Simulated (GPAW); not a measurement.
# What local fields do to GaAs

GaAs, cubic, space group F4̄3m (No. 216), with a = 5.654 Å. The response was computed with PBE in GPAW, with local fields in the random-phase approximation (RPA), on a mesh of 10 × 10 × 10 k-points, with Lorentzian lines of 0.40 eV full width, widened afterwards by a Gaussian of 0.46 eV to dampen the ripples of the k-mesh.

The dashed curve comes from the same bands and matrix elements, but takes the inner field as uniform.

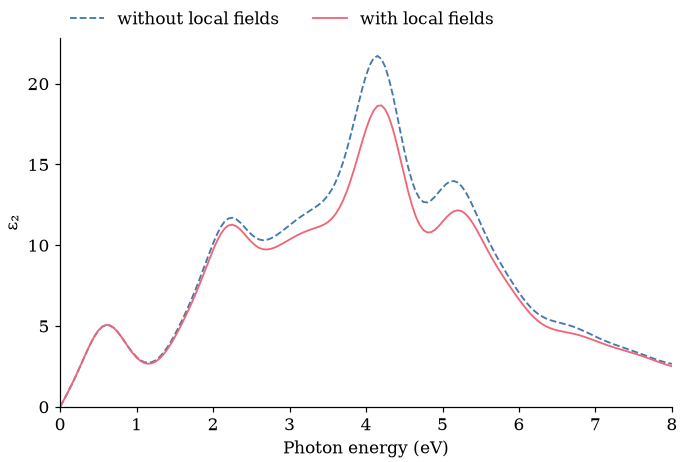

Local fields take the electrons' dielectric constant ε∞ from 18.31 to 17.32, a change of −5.4 %. Over the range shown they shrink the area under ε₂ by 9 %. The tallest peak of ε₂ stays near 4.2 eV while its height goes from 21.7 to 18.7.

Small bumps, above all near the onset, can be left over from the k-mesh. PBE as a rule gives too small a gap, so direct absorption probably starts at a higher energy in the real crystal.

The run (GPAW, whole script, PBE, GaAs, 2 atoms, k-mesh 10×10×10, cutoff 450 eV, screening cutoff 50 eV) took 7.9 s on 8 MPI ranks of Arm Neoverse V2, shared host.
